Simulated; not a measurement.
Related calculations, starting from LiF (Griceite).

```xyz
2
Lattice="0.0000 2.0140 2.0140 2.0140 0.0000 2.0140 2.0140 2.0140 0.0000" Properties=species:S:1:pos:R:3 pbc="T T T"
Li    0.0000    0.0000    0.0000
F     2.0140    2.0140    2.0140
```

The cell and positions come from the Crystallography Open Database and are kept as given unless a step says otherwise.

Gaps on one mesh (8×8×8 mesh, 68 empty bands, screening to 150 eV, PAW set soft_1 files) as the start is changed. Program: an electronic-structure code.

| run | exact-exchange fraction | start gap (eV) | G0W0 gap (eV) |
| --- | --- | --- | --- |
| PBE | 0 | 9.095 | 13.279 |
| PBE with 15 % exact exchange | 0.15 | 10.925 | 14.035 |
| PBE with 20 % exact exchange | 0.2 | 11.541 | 14.258 |
| PBE with 50 % exact exchange | 0.5 | 15.286 | 15.376 |
| PBE with 75 % exact exchange | 0.75 | 18.462 | 16.085 |

Question: Fit the last column against the exact-exchange fraction by a straight line and predict the withheld run, PBE with 60 % exact exchange (exact-exchange fraction = 0.6). How good is the prediction?

Least squares: the means are x = 0.32 and y = 14.607 eV; Σ(x − x̄)(y − ȳ) = 1.338 and Σ(x − x̄)² = 0.363, so the slope is 3.686.

G0W0: 13.427 +3.6862 x eV, with an r.m.s. residual of 0.106 eV. It predicts 15.639 eV; the run gave 15.680 eV, a miss of +0.041 eV, 1 % of the range of the series. The prediction is good.

With all rows in place the slope between neighbours lies between +2.704 and +5.035, so the series is no line and its intercept is not to be trusted.

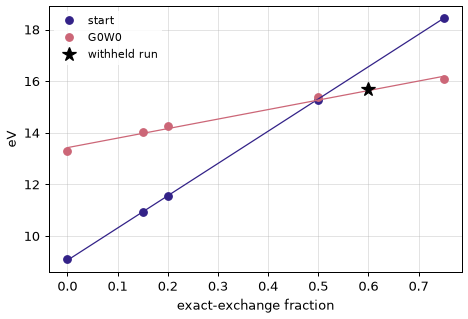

The fit and the withheld run.

The start's gap rises by 12.50 eV per unit and the G0W0 gap by 3.69 eV, 29 % of it: G0W0 removes part of the dependence on its start, not all.

Limits: not at the basis limit.

Measured cost of this study's runs, whether or not they are used above (G0W0, LiF, 2 atoms, k-mesh 8×8×8, cutoff 420 eV, 68 empty bands, screening cutoff 150 eV, contour deformation), all on 1 × NVIDIA H100 80GB HBM3 (shared by up to 6 runs) with 2 threads of AMD EPYC 7R13 (Zen 3), shared host:

| level | runs | wall time |
| --- | --- | --- |
| PBE | 1 | 21 s |
| PBEh | 5 | 28 to 41 s each |

[Paths, hosts, dates, memory and timing lines, banners, echoed tables and standing remarks are left out of the program output.]

[Logs are printed without paths, hosts, clocks, repeated set-up lines and the standing remarks that a program may print on its own settings, such as how far it seeks lower states.]

[Runs of the session that timed out or met a known fault of the program may be left out.]

[Cells called generated may have been cut or substituted from an entry of the Crystallography Open Database or the Materials Project.]

[Hosts, paths, dates, database ids (printed as entryN), source tags and the programs' standing remarks are cut or masked in the printed files.]
